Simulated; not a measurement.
# ThAs (Fm-3m): phonon inputs changed

Which inputs matter for the phonons of ThAs (Fm-3m), and which break the run?

Method: DFT PBEsol, scalar-relativistic, plane waves, PAW.

### 1. Set-up

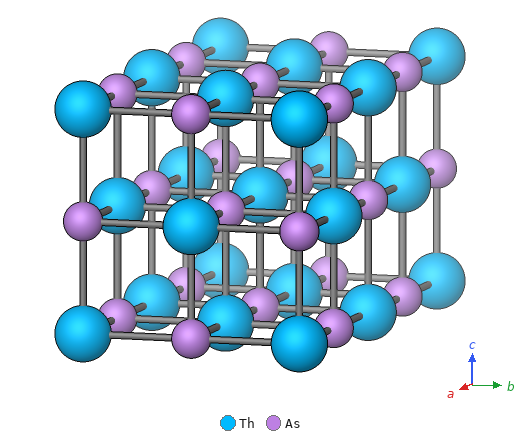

The starting structure, seen slightly off an axis (thorium blue, arsenic purple). 2×1×1 cells are drawn. This picture shows the conventional cell, with its axes. Some periodic images of atoms are drawn too.

### 2. Linear response at the zone centre

The zone centre comes first: it holds the modes that light can see, as far as symmetry allows. No field response is asked, since the mesh shows no gap.

input.yaml reads:

```yaml
crystal:
  lattice:
    - [0.0, 2.986, 2.986]
    - [2.986, 0.0, 2.986]
    - [2.986, 2.986, 0.0]
  atoms:
    - { symbol: Th, position: [0.0, 0.0, 0.0] }
    - { symbol: As, position: [0.5, 0.5, 0.5] }
kpoints:
  mp_grid: { grid: [12, 12, 12] }
hamiltonian:
  xc: pbesol
scf:
  occupations: { method: methfessel_paxton, width: 0.2 }
output:
  eigenvalues: true
phonons:
  method: dfpt
```

On the command line:

```console
$ dft run input.yaml --threads 8 --pin off --max-ram 16384MiB --backend cpu --events-out ev --progress --plain --runs-dir out
```

Numbers of over 12 decimals in the logs are rounded to 6 here.

The program printed:

```text
Engine: dft, x86_64-unknown-linux-gnu
Pseudopotentials: kind: paw
Pseudopotential: Th, paw, valence charge 12, recommended cutoff 420 eV (normal), Th.paw
Pseudopotential: As, paw, valence charge 15, recommended cutoff 420 eV (normal), As.paw
Functional definition: PBEsol
  exchange = pbesol_x
  correlation = pbesol_c
Crystal: 2 atoms, lattice volume = 53.248 Å³
Basis set: ecut = 420 eV, 1037 PW (Γ), exchange–correlation on 60×60×60 points (8 copies of the dense FFT grid, shifted against one another)
Bands: 18, of which v1, the nominal top of the filled ones, is band 14 counted from 1 (13 counted from 0)
Symmetry: 48 space group operations
k-points: 163 of 1728 (irreducible under 8 space group operations, time reversal used)
Non-local potential: Th, projectors of the file, l = 0: 3, l = 1: 2, l = 2: 2, l = 3: 3
Non-local potential: As, projectors of the file, l = 0: 2, l = 1: 2, l = 2: 3, l = 3: 1
PAW form: soft (Blöchl's): semilocal exchange-correlation on the pseudo side does not see the compensation charge
PAW frozen core: Th, regenerated for the run's functional, and the local potential with it (the file was generated under x = pbe(κ = 0.804, μ = 0.219515), c = pbe(β = 0.066725))
PAW frozen core: As, regenerated for the run's functional, and the local potential with it (the file was generated under x = pbe(κ = 0.804, μ = 0.219515), c = pbe(β = 0.066725))
PAW one-centre angular grid: Th, 590 points (default); XC on 64 Gauss nodes
PAW one-centre angular grid: As, 590 points (default); XC on 64 Gauss nodes
Initial density: superposition of atomic densities (neutral atoms: chi_scale 0, normalization atom), corrected by the library's trained network
Initial wavefunctions: pseudopotential atomic-orbital guess
Functional: x = pbesol(κ = 0.804, μ = 0.123457), c = pbesol(β = 0.046)
SCF iter   1: F=—  HF=-17871.926265 eV  |F-HF|=—  |Δ(HF+E_count)|=         —  Δρ=1.66e-3  dr2=1.42e-3  ethr=1.77e-3  ⟨swp⟩=4.2  Hψ=11639  notcnv=0
preconditioner: auto → Kerker (q_TF=auto, 2.436 Å⁻¹)  [metal: Δε(μ)=0.015 eV  Ē_g=11.263 eV  σ=0.200 eV  W_gap=0.06  n_scr=14 (ndim 8)  ℏωp=19.7 eV  f_vac=0.000  D(μ)=1.00/eV (n_scr^D=8)]
SCF iter   2: F=—  HF=-17871.925969 eV  |F-HF|=—  |Δ(HF+E_count)|=   2.96e-4  S|Δr|=    0.00e0  Δρ=9.23e-4  dr2=3.34e-4  ethr=5.26e-6  ⟨swp⟩=2.0  Hψ=6494  notcnv=0
SCF iter   3: F=—  HF=-17871.925994 eV  |F-HF|=—  |Δ(HF+E_count)|=   2.45e-5  S|Δr|=    0.00e0  Δρ=3.24e-4  dr2=5.04e-5  ethr=1.24e-6  ⟨swp⟩=2.0  Hψ=3570  notcnv=0
SCF iter   4: F=—  HF=-17871.925991 eV  |F-HF|=—  |Δ(HF+E_count)|=   2.85e-6  S|Δr|=    0.00e0  Δρ=5.45e-5  dr2=2.12e-6  ethr=1.87e-7  ⟨swp⟩=2.9  Hψ=5073  notcnv=0
SCF iter   5: F=—  HF=-17871.925991 eV  |F-HF|=—  |Δ(HF+E_count)|=   4.47e-7  S|Δr|=    0.00e0  Δρ=2.41e-5  dr2=2.92e-7  ethr=7.86e-9  ⟨swp⟩=2.0  Hψ=4981  notcnv=0
SCF iter   6: F=—  HF=-17871.925991 eV  |F-HF|=—  |Δ(HF+E_count)|=   2.34e-7  S|Δr|=    0.00e0  Δρ=8.07e-6  dr2=3.60e-8  ethr=1.08e-9  ⟨swp⟩=2.0  Hψ=4987  notcnv=0
SCF iter   7: F=—  HF=-17871.925991 eV  |F-HF|=—  |Δ(HF+E_count)|=   3.53e-9  S|Δr|=    0.00e0  Δρ=1.62e-6  dr2=1.56e-9  ethr=1.33e-10  ⟨swp⟩=1.0  Hψ=2935  notcnv=0
SCF iter   8: F=—  HF=-17871.925991 eV  |F-HF|=—  |Δ(HF+E_count)|=  2.73e-10  S|Δr|=    0.00e0  Δρ=1.69e-7  dr2=1.79e-11  ethr=5.79e-12  ⟨swp⟩=2.0  Hψ=4996  notcnv=0
SCF iter   9: F=-17871.925991 eV  HF=-17871.925991 eV  |F-HF|=3.64e-12  |Δ(HF+E_count)|=  3.64e-12  S|Δr|=    0.00e0  Δρ=4.43e-8  dr2=5.51e-13  ethr=1.00e-12  ⟨swp⟩=6.0  Hψ=13195  notcnv=0
SCF 1 converged in 9 iterations: F = -17871.925991 eV  dr2 = 5.51e-13
  greatest PAW one-centre occupation: 0.999 electrons in one spin orbital (limit 2), on the As atom at site 1 (counted from 0), in its partial waves of l = 2
DFPT response loops at Γ: preconditioner auto → Kerker (q_TF=auto, 2.436 Å⁻¹) (partly filled bands, converged f_vac=0.000); β = 1.00, the filter's whole step (`scf.mixing.beta` (0.50) is not read by the response loops under this deck's `scf.mixing.preconditioner`; to damp them name `kerker` or `kerker_dos`, under which they read `scf.mixing.beta`, and type it under 1.00, their step now; both keys bind the ground state too); Broyden in place of MSR1
SCF converged after 9 iterations
Stability not checked: this state was not tested for a lower state beside it, because cold or Methfessel-Paxton smearing, or corrected tetrahedra, fill the levels in a way that the test cannot read (fill_not_monotonic; see scf.lower_state_search)
Free energy (F): -17871.925991 eV
Harris-Foulkes:  -17871.925991 eV  (|F-HF|=3.64e-12)
Internal energy: -17871.928623 eV  (E = F + TS)
E sigma→0 (E₀):  -17871.926649 eV
Entropy (-TS):   0.002632 eV (1.316 meV/atom)
Fermi energy:    13.761274 eV
--- Per-component energies (eV) ---
  E_band       = -206.018211
  E_kinetic    = 329.795296
  E_local      = -2145.841215  (includes V_loc(G=0)·N_el)
  E_nonlocal   = -508.380232
  E_hartree    = 1096.922453
  E_xc         = -465.822045
  E_vxc        = -258.573299  (∫ρ·V_xc dr)
  E_paw        = -13667.101193  (= ΣΔE_a)
  E_vpaw       = 183.136319  (= ΣTr[D̂ρ^β])
  E_aug_tail   = 0.000008  (compensation charges beyond the density's cutoff)
  E_ewald      = -2512.605453
  E_core_change = 1.103757  (= ΣΔE_core)
  E_smearing   = 0.002632  (= −TS)
  E_closure    = 0.000000  (closes the sum)
  Σ components = -17871.925991   (vs F -17871.925991, Δ=0.00e0)
--- Band table (eV; the first three rows and the last of 163) ---
  k-point 0: bands = [... 10 lower, 12.2128, 12.2128, 12.2128, 13.9006, 13.9006, 13.9006, 14.8424, 15.0759]
  k-point 1: bands = [... 10 lower, 11.8079, 12.0040, 12.0040, 13.8272, 13.9968, 13.9968, 15.0704, 15.2289]
  k-point 2: bands = [... 10 lower, 10.9674, 11.5549, 11.5549, 13.7602, 14.2445, 14.2445, 15.4632, 15.5019]
  k-point 162: bands = [... 10 lower, 10.2227, 11.4002, 11.4002, 14.3258, 14.3258, 15.6223, 15.6223, 15.7853]
--- Phonons (Γ-DFPT): 2 representative perturbations + reference, on 163 of 1728 k-points (Σ response iterations 6) ---
  k mesh reduced under 8 symmetry operations, with k and −k counted as one. Each operation leaves every solved perturbation unchanged. A smaller set is not used because it would not reduce the number of displacements times k-points to solve
  ASR residual: 3.513e-5 → 0.000e0 eV/Å²; symmetrization residual: 2.246e-6 eV/Å²
  ASR residual per site (eV/Å²): 3.51e-5 1.88e-6
  Γ frequencies (cm⁻¹): 0.00 0.00 0.00 193.42 193.42 193.42
  non-analytic LO–TO correction: not included (Born effective charges unavailable; polar crystals: no LO–TO splitting at Γ)
```

Elapsed: 3 s, on 8 threads of AMD EPYC 9R45, shared host; peak memory 1 GiB; 18 s of CPU time.

In the SCF lines HF is the Harris–Foulkes energy and dr2 the Hartree energy of the density residual, in eV; the loop may stop once dr2 is under the threshold and the program's other checks hold. Hψ counts applications of the Hamiltonian.

This step gave:

| Quantity | Value |
| --- | --- |
| volume per atom | 26.62 Å³ |
| gap on the k-mesh | 0 eV |
| sum-rule residual before enforcement | 3.51e-5 eV/Å² |
| point group | m-3m |
| highest optical mode at the zone centre (no LO-TO term) | 193.4 cm⁻¹ |
| lowest optical zone-centre mode | 193.4 cm⁻¹ |

Patterns of degenerate modes are one choice out of their space. The modes at Γ (shares of kinetic energy by element, %):

```tsv
mode	frequency (cm⁻¹)	symmetry	Th %	As %
1	0.0	acoustic	76	24
2	0.0	acoustic	76	24
3	0.0	acoustic	76	24
4	193.4	T1u	24	76
5	193.4	T1u	24	76
6	193.4	T1u	24	76
```

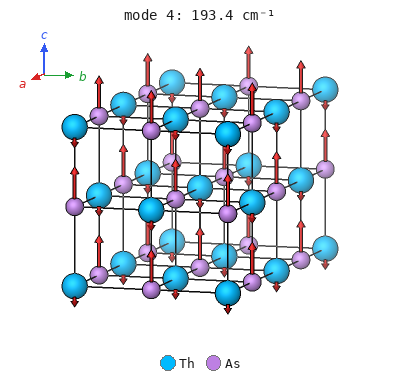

Displacement patterns of mode 4 at Γ; arrows are exaggerated. 2×1×1 conventional cells are drawn. Some periodic images of atoms are drawn too.

Before it was imposed, the acoustic sum rule was missed by 3.5e-5 eV/Å². Small misses are needed for a sound result but don't prove that mesh and cutoff are converged. The lowest optical mode is real, 193 cm⁻¹.

### 3. The dispersion

Stability and thermal properties need the whole zone. Linear response on a 4×4×4 q mesh gives force constants as far as a supercell of that size would.

input.yaml, as its differences from that of step 2:

```diff
@@ -18 +18,8 @@
   method: dfpt
+  qmesh: [4, 4, 4]
+  temperatures: { t_max: 400, t_step: 50 }
+  qpath:
+    path:
+      - [[0.0, 0.0, 0.0], [0.5, 0.0, 0.5], [0.625, 0.25, 0.625]]
+      - [[0.375, 0.375, 0.75], [0.0, 0.0, 0.0], [0.5, 0.5, 0.5], [0.5, 0.25, 0.75], [0.5, 0.0, 0.5]]
+    npoints: 10
```

The program printed:

```text
[...]
Crystal: 2 atoms, lattice volume = 53.248 Å³
Basis set: ecut = 420 eV, 1037 PW (Γ), exchange–correlation on 60×60×60 points (8 copies of the dense FFT grid, shifted against one another)
Bands: 18, of which v1, the nominal top of the filled ones, is band 14 counted from 1 (13 counted from 0)
Symmetry: 48 space group operations
k-points: 72 of 1728
[...]
SCF iter   1: F=—  HF=-17871.926255 eV  |F-HF|=—  |Δ(HF+E_count)|=         —  Δρ=1.66e-3  dr2=1.42e-3  ethr=1.77e-3  ⟨swp⟩=4.1  Hψ=5134  notcnv=0
[...]
SCF iter   9: F=-17871.925991 eV  HF=-17871.925991 eV  |F-HF|=0.00e0  |Δ(HF+E_count)|=  7.28e-12  S|Δr|=    0.00e0  Δρ=4.44e-8  dr2=5.49e-13  ethr=1.00e-12  ⟨swp⟩=6.0  Hψ=5824  notcnv=0
SCF 1 converged in 9 iterations: F = -17871.925991 eV  dr2 = 5.49e-13
[...]
phonons: the bands overlap, so this run is a metal and interpolates without the dipole-dipole term. If the crystal is really an insulator or semiconductor, its LO-TO splitting is missing
NSCF: frozen V_eff on 72 k-points
WARN: eigensolver did not converge in 2 slots of this pass, the one above among them; of largest residual over every band (k=18): 1 band(s) unlocked (lowest unlocked band 17, counted from 0; max residual 8.40e-6 eV among the unlocked bands, 8.40e-6 eV over every band); of lowest unlocked band (k=9): band 17
[...]
DFPT response loops at q = (0, 0, 0) (fractional): preconditioner auto → Kerker (q_TF=auto, 2.436 Å⁻¹) (partly filled bands, converged f_vac=0.000); β = 1.00, the filter's whole step (`scf.mixing.beta` (0.50) is not read by the response loops under this deck's `scf.mixing.preconditioner`; to damp them name `kerker` or `kerker_dos`, under which they read `scf.mixing.beta`, and type it under 1.00, their step now; both keys bind the ground state too); Broyden in place of MSR1
[...]
SCF converged after 9 iterations
[...]
Free energy (F): -17871.925991 eV
[...]
Internal energy: -17871.928623 eV  (E = F + TS)
E sigma→0 (E₀):  -17871.926649 eV
Entropy (-TS):   0.002632 eV (1.316 meV/atom)
Fermi energy:    13.761274 eV
[...]
--- Band table (eV; the first three rows and the last of 72) ---
  k-point 0: bands = [... 10 lower, 12.2128, 12.2128, 12.2128, 13.9006, 13.9006, 13.9006, 14.8424, 15.0759]
  k-point 1: bands = [... 10 lower, 11.8079, 12.0040, 12.0040, 13.8272, 13.9968, 13.9968, 15.0704, 15.2289]
  k-point 2: bands = [... 10 lower, 10.9674, 11.5549, 11.5549, 13.7602, 14.2445, 14.2445, 15.4632, 15.5019]
  k-point 71: bands = [... 10 lower, 10.2227, 11.4002, 11.4002, 14.3258, 14.3258, 15.6223, 15.6223, 15.7853]
--- Phonons (Γ-DFPT): 2 representative perturbations + reference (Σ response iterations 6) ---
  ASR residual: 3.143e-5 → 0.000e0 eV/Å²; symmetrization residual: 3.142e-6 eV/Å²
  ASR residual per site (eV/Å²): 3.14e-5 3.50e-6
  Γ frequencies (cm⁻¹): 0.00 0.00 0.00 193.42 193.42 193.42
--- Phonons (arbitrary-q DFPT): 8 irreducible q on the 4×4×4 mesh ---
  q = [0.0000, 0.0000, 0.0000] (star 1, of the zone-centre solve; hermiticity 8.07e-7, symmetrization 4.91e-12): -0.00 0.00 0.00 193.42 193.42 193.42
  q = [0.0000, 0.0000, 0.2500] (star 8, 2 solved perturbations on 936 of 1728 k-point pairs; hermiticity 3.71e-7, symmetrization 8.97e-13): 63.94 63.94 79.55 183.51 184.25 184.25
[...]
q = [0.0000, 0.2500, 0.2500] (star 6, 4 solved perturbations in 1608 linear systems a pass and spin channel, the states on 510 of 1728 k-point pairs; hermiticity 1.46e-6, symmetrization 3.69e-13): 42.88 42.88 93.61 177.12 185.57 185.57
[...]
sum rule: each row above includes the acoustic sum rule's correction from the zone centre's row sums; it moved no ω² by more than (0.19 cm⁻¹)²
  mesh force constants: q→R imaginary residual 5.24e-18; ASR residual 3.143e-5 → 0.000e0 eV/Å²; symmetrization residual 3.553e-15 eV/Å²
  interpolated dispersion: 62 rows × 6 modes
  density of states and harmonic sums: on the 20×20×20 q-mesh, interpolated from the force constants of a 4×4×4 supercell (no non-analytic term)
  largest difference from the sums on the solved wave vectors: F 4.10e-3 eV, S 1.42e-5 and C_V 4.01e-6 eV/K
  zero-point energy: 0.047812 eV/cell   skipped modes (ω ≤ 0): 3   left out of the sums: 6.25e-5 of the cell's modes: C_V's classical limit lies that fraction below 3 k_B per atom; for a crystal, a wire or a layer, F and S can be off by more, and a phonons.interpolated_qmesh denser along its periods is the remedy for the sampling
```

The job ended after 73 s (8 threads; peak memory 4.6 GiB; 8.9 min of CPU time).

Numbers from this step:

* sum-rule residual before enforcement: 3.14e-5 eV/Å²
* lowest frequency on the path: 0 cm⁻¹
* highest frequency on the path or at a solved wavevector: 193.4 cm⁻¹
* mean frequency: 128.5 cm⁻¹
* Debye temperature (second moment): 258 K
* logarithmic mean frequency: 116.4 cm⁻¹
* lowest mode on the q mesh (acoustic modes at Γ apart): 42.88 cm⁻¹
* zero-point energy per atom: 23.91 meV
* heat capacity at 300 K: 24.05 J/(mol atoms K)
* vibrational entropy at 300 K: 39.94 J/(mol atoms K)
* edges of the widest gap between branches, on path and mesh: 104.2, 169.5 cm⁻¹

Frequencies (cm⁻¹) solved at each irreducible wavevector; negative means imaginary. Frequencies by wavevector, by row:

```tsv
q in reciprocal lattice units	star	mode 1	mode 2	mode 3	mode 4	mode 5	mode 6
0 0 0	1	0	0	0	193.4	193.4	193.4
0 0 0.25	8	63.9	63.9	79.5	183.5	184.2	184.2
0 0 -0.5	4	91.6	91.6	104.2	169.5	169.5	181.8
0 0.25 0.25	6	42.9	42.9	93.6	177.1	185.6	185.6
0 0.25 -0.5	24	79.8	80.4	87.8	177	177.5	180.4
0 0.25 -0.25	12	56.9	90.3	100.7	173.6	178.8	179.8
0 -0.5 -0.5	3	66	66	75.2	180	181.6	181.6
0.25 -0.5 -0.25	6	71.5	71.5	96.3	175.5	180.1	180.1
```

Symmetry leaves 8 wavevectors to solve. The lowest mode among them, the acoustic zeros apart, lies at q = (0, 0.25, 0.25) and is real, 42.9 cm⁻¹.

### 4. Test: looser force threshold

The change under test: looser force threshold. Small displacements give small forces, which a loose threshold can swamp. Against the base run the input also has finite displacements, to which this key belongs, in place of linear response, in the unit cell and a cap on SCF iterations.

input.yaml, the sections that differ from step 3:

```yaml
scf:
  occupations: { method: methfessel_paxton, width: 0.2 }
  max_iter: 90
phonons:
  method: fd
  supercell: [1, 1, 1]
  dr2_threshold: 0.0001
  amplitude: 0.002
# crystal, kpoints, hamiltonian, output: as in step 3
```

The program printed:

```text
Warning: phonons.dr2_threshold = 1e-4 eV is looser than this run's default, which is 1e-7 eV or tighter. The error in the forces grows as the threshold's square root, so leave the key out unless less accurate forces are enough
[...]
Crystal: 2 atoms, lattice volume = 53.248 Å³
Basis set: ecut = 420 eV, 1037 PW (Γ), exchange–correlation on 60×60×60 points (8 copies of the dense FFT grid, shifted against one another)
Bands: 18, of which v1, the nominal top of the filled ones, is band 14 counted from 1 (13 counted from 0)
Symmetry: 48 space group operations
k-points: 72 of 1728
[...]
SCF iter   1: F=—  HF=-17871.926255 eV  |F-HF|=—  |Δ(HF+E_count)|=         —  Δρ=1.66e-3  dr2=1.42e-3  ethr=1.77e-3  ⟨swp⟩=4.1  Hψ=5134  notcnv=0
[...]
SCF iter   4: F=-17871.925990 eV  HF=-17871.925992 eV  |F-HF|=1.41e-6  |Δ(HF+E_count)|=   2.90e-6  S|Δr|=    0.00e0  Δρ=5.37e-5  dr2=2.05e-6  ethr=1.89e-7  ⟨swp⟩=7.8  Hψ=6976  notcnv=0
SCF 1 converged in 4 iterations: F = -17871.925990 eV  dr2 = 2.05e-6
[...]
Symmetry: 8 space group operations
k-points: 163 of 1728 (time reversal used)
[...]
iter 1 solved again at ethr=2.00e-8 eV; its pass at ethr=3.10e-3 eV (dr2=5.39e-6 eV) is discarded
[...]
SCF iter   2: F=-17871.925975 eV  HF=-17871.925976 eV  |F-HF|=9.95e-7  |Δ(HF+E_count)|=   1.26e-6  S|Δr|=    0.00e0  Δρ=6.26e-5  dr2=2.25e-6  ethr=2.00e-8  ⟨swp⟩=3.9  Hψ=13045  notcnv=0
SCF 2 converged in 2 iterations: F = -17871.925975 eV  dr2 = 2.25e-6
[...]
SCF iter   2: F=-17871.925975 eV  HF=-17871.925976 eV  |F-HF|=8.36e-7  |Δ(HF+E_count)|=   1.48e-6  S|Δr|=    0.00e0  Δρ=7.79e-5  dr2=2.58e-6  ethr=2.53e-8  ⟨swp⟩=4.3  Hψ=12831  notcnv=0
SCF 3 converged in 2 iterations: F = -17871.925975 eV  dr2 = 2.58e-6
WARN: the harmonic batch's force constants are those of the typed 0.002 Å and are not confirmed by those of another step (scf.occupations.method, Limitations): at a shorter step the SCFs' stop would leave too much of the work: a tighter phonons.dr2_threshold lets one be taken
SCF converged after 4 iterations
[...]
Free energy (F): -17871.925990 eV
[...]
Internal energy: -17871.928623 eV  (E = F + TS)
E sigma→0 (E₀):  -17871.926648 eV
Entropy (-TS):   0.002633 eV (1.316 meV/atom)
Fermi energy:    13.761667 eV
[...]
--- Band table (eV; the first three rows and the last of 72) ---
  k-point 0: bands = [... 10 lower, 12.2135, 12.2135, 12.2135, 13.9008, 13.9008, 13.9008, 14.8431, 15.0763]
  k-point 1: bands = [... 10 lower, 11.8086, 12.0046, 12.0046, 13.8275, 13.9970, 13.9970, 15.0711, 15.2294]
  k-point 2: bands = [... 10 lower, 10.9679, 11.5555, 11.5555, 13.7605, 14.2447, 14.2447, 15.4640, 15.5027]
  k-point 71: bands = [... 10 lower, 10.2232, 11.4006, 11.4006, 14.3264, 14.3264, 15.6233, 15.6233, 15.7864]
--- Phonons: 2 displaced members + reference (amplitude 0.002 Å, Σ member SCF iterations 4) ---
  symmetry images taken by strict's conditions (phonons.symmetry_images: auto; settled by no image being taken that strict refuses)
  ASR residual: 4.352e-1 → 0.000e0 eV/Å²; symmetrization residual: 3.958e-2 eV/Å²
  largest component of a force at the reference: 3.2e-30 eV/Å
  ASR residual per site (eV/Å²): 3.43e-1 4.35e-1
  Γ frequencies (cm⁻¹): 0.00 0.00 0.00 193.10 193.10 193.10
[...]
```

Elapsed: 1.3 s, on 8 threads; peak memory 0.73 GiB.

Numbers from this step:

- sum-rule residual before enforcement: 0.4352 eV/Å²
- highest optical mode at the zone centre (no LO-TO term): 193.1 cm⁻¹
- lowest optical zone-centre mode: 193.1 cm⁻¹

Patterns of degenerate modes are one choice out of their space. Modes at Γ, with each element's share of the kinetic energy:

```tsv
mode	frequency (cm⁻¹)	symmetry	Th %	As %
1	0.0	acoustic	76	24
2	0.0	acoustic	76	24
3	0.0	acoustic	76	24
4	193.1	T1u	24	76
5	193.1	T1u	24	76
6	193.1	T1u	24	76
```

With finite displacements and looser force threshold in place of linear response, the modes at Γ move by up to 0.3 cm⁻¹.

(Part 1 of 2 ends here.)

[Logs are printed without paths, hosts, clocks, repeated set-up lines and the standing remarks that a program may print on its own settings, such as how far it seeks lower states.]

[Hosts, paths, dates, database ids (printed as entryN), source tags and the programs' standing remarks are cut or masked in the printed files.]
